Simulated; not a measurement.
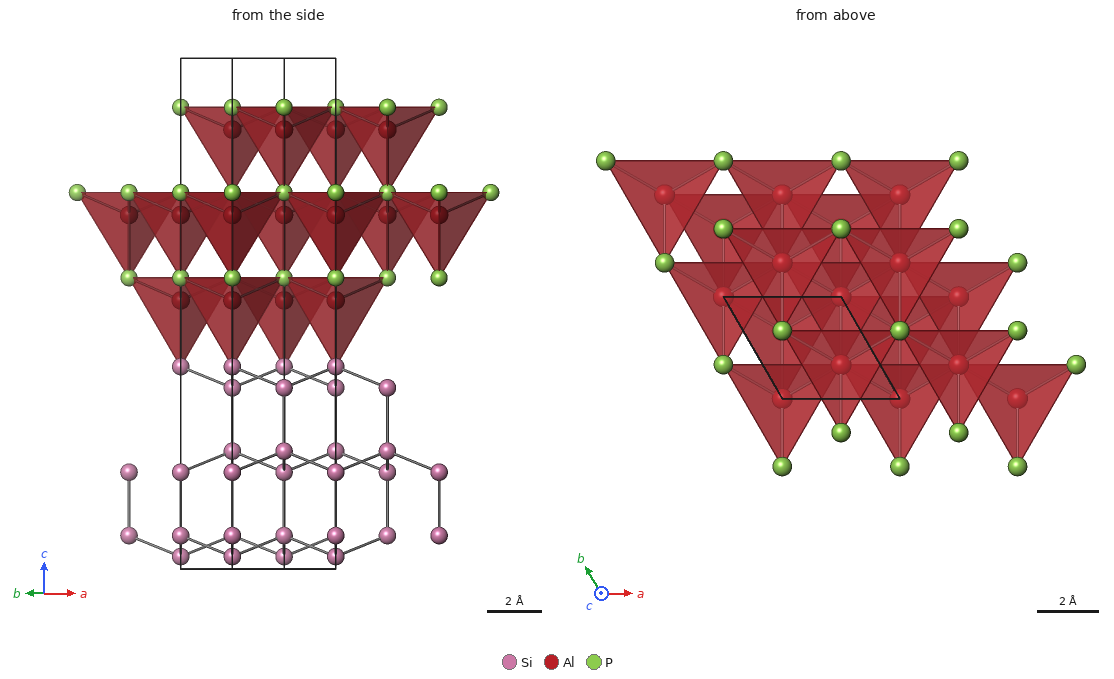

A polyhedral picture of a periodic stack of two materials, seen from the side and from above; the box is the simulation cell in a reduced setting, and 2×2 cells are drawn in the plane (a layer on the cell's face shows at both ends).

> What is joined to what, and on which faces?

Si (1 1 1) (Fd-3m, 6 atoms) and AlP (1 1 1) (F-43m, 6 atoms).

> Give the in-plane cell and the period of the stack.

The in-plane vectors are 3.87 and 3.87 Å long, those of Si, to which AlP is strained; the stack repeats after 19.1 Å.

The atoms and the stacking vector were relaxed with DFT PBE, scalar-relativistic, plane waves, PAW, the in-plane cell held. The two parents, named as they started, are listed structures, not always the stable forms, and thin layers can change their stacking on relaxation.

Timing: the PBE cell relaxation behind this (12 atoms in its input) took 3.9 min (wall time) on one thread of AMD EPYC 7R43 (Zen 3), with a peak memory of 0.72 GiB. The host was shared with other jobs. The program was a development build.
